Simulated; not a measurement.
# Optical response of CdS

Hawleyite (CdS), cubic, space group F4̄3m (No. 216); a = 5.833 Å. The run used PBE, for independent particles, on a mesh of 8 × 8 × 8 k-points, with Gaussian lines of 0.25 eV full width.

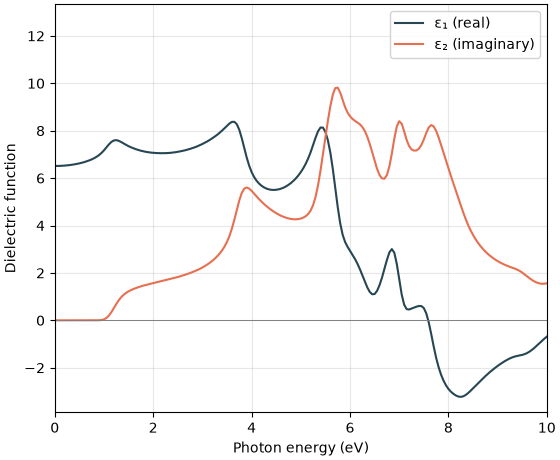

With the ions held still, the dielectric constant at zero frequency is 6.51; its root, 2.55, is the refractive index between the lattice vibrations and the gap. ε₂ is largest at 5.8 eV, where it reaches 9.82, with further clear peaks at 3.9, 7.0 and 7.7 eV. ε₁ turns negative at 7.6 eV. The smallest vertical gap on the mesh is 1.15 eV.

Small bumps, above all near the onset, can be left over from the k-mesh. The attraction between electron and hole is left out; it would move strength to lower energies. Local fields are left out too. PBE as a rule gives too small a gap, so direct absorption probably starts at a higher energy in the real crystal.

Unless a measurement is named, the values are calculated.

Cost of the run (SCF and optical response, PBE, CdS, 2 atoms, k-mesh 7×7×7, cutoff 420 eV, dense mesh 8×8×8): 3.9 s of wall time on 4 threads of Intel Xeon 6975P-C (Granite Rapids), shared host.
